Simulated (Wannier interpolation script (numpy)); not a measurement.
# The intrinsic spin Hall effect of Tc

Tc, cubic, space group Fm3̄m (No. 225); a = 3.900 Å. The sum runs over 114 × 114 × 114 k-points of a Wannier model, built from a PBE run with spin–orbit coupling in the unnamed code on 6 × 6 × 6 points, with Fermi occupations at 100 K. The component σ^z_xy gives the flow along x of spin along z when the field points along y; the unit is (ħ/e) S/cm, and numbers given in ħ/2e are twice as large. In this cubic crystal one number holds for every such set of perpendicular axes, up to the sign.

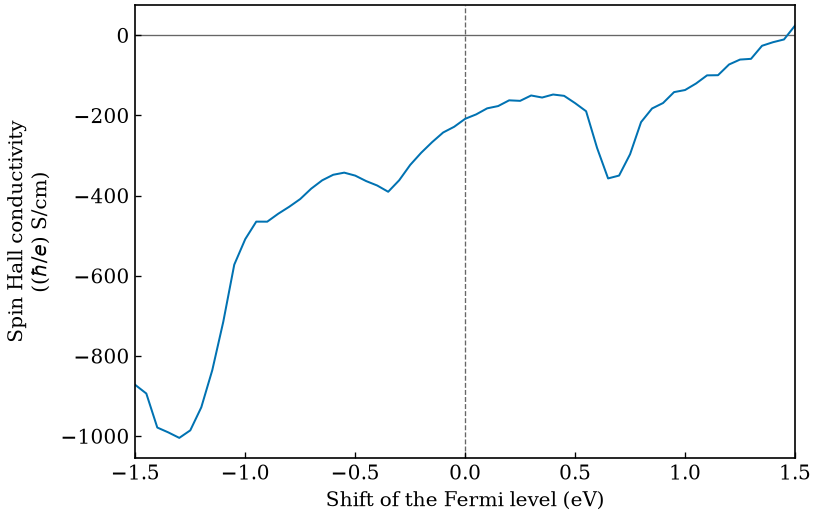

At the Fermi level the spin Hall conductivity is −208 (ħ/e) S/cm. Within 0.1 eV to either side it lies between −242 and −182 (ħ/e) S/cm. The curve crosses zero at about +1.45 eV. The curve lies farthest from zero at −1.30 eV, with −1000 (ħ/e) S/cm. Other potentials or Wannier functions can move such values by a tenth or more. Small kinks in the curve can come from the finite mesh. Across the transition series the intrinsic value tends to be negative up to about half filling of the d shell and positive beyond. Tc, with 7 valence electrons, lies close to the change of sign. The shift moves the filling alone; the bands stay those of the pure crystal. Impurity scattering (skew scattering, side jump) isn't included. Tc normally takes another structure (P6₃/mmc).

The underlying crystal structure is not the ambient form of Tc, or its cell was measured under non-ambient conditions.

Values given without a source come from calculations.

Cost of the run (Wannier interpolation script, sums over meshes up to 114×114×114, PBE, spin-orbit, Tc, 1 atom, k-mesh 6×6×6, cutoff 500 eV): 33 s of wall time on 2 threads of Arm Neoverse V2, shared host. The earlier runs whose files it reads are not counted.
